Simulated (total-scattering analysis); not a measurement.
# Pair distribution function of disordered 88SiO₂–12ZrO₂ (mol %)

999 atoms of disordered 88SiO₂–12ZrO₂ (mol %) at 1500 K were simulated by classical molecular dynamics, Morse and Coulomb pair potential with partial charges (Pedone, Malavasi, Menziani, Cormack and Segre, J. Phys. Chem. B 110, 11780 (2006)). The density is 2.65 g/cm³. All curves are averages over 8.0 ps. How it was made: 999 atoms placed at random at 2.54 g/cm³, melted at 4000 K for 8 ps, cooled at 150 K/ps.

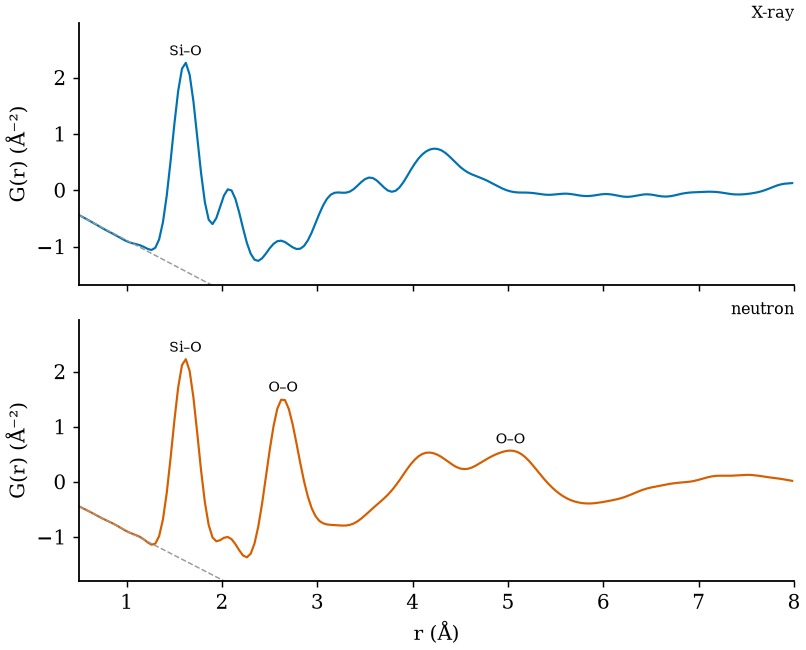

In the X-ray curve the peak at 1.61 Å comes mainly from Si–O pairs. In the neutron curve the peak at 1.61 Å comes mainly from Si–O pairs, that at 2.64 Å from O–O pairs and that at 5.02 Å from O–O pairs. X-rays bring out Si–Si (14 % of their weight at Q = 0, 5 % for neutrons), neutrons O–O (52 % against 23 %). At small r no two atoms meet, and G(r) follows −4πρ₀r (dashed) with ρ₀ = 0.0708 atoms per Å³. Measured curves are checked by that slope. The curves include the broadening of a measurement up to Q = 22 Å⁻¹ with a Lorch window.

Run time: 3.5 min on 1 thread of Arm Neoverse V1, shared host (LAMMPS, dynamics of 36948 steps in all, Zr40Si293O666, 999 atoms).
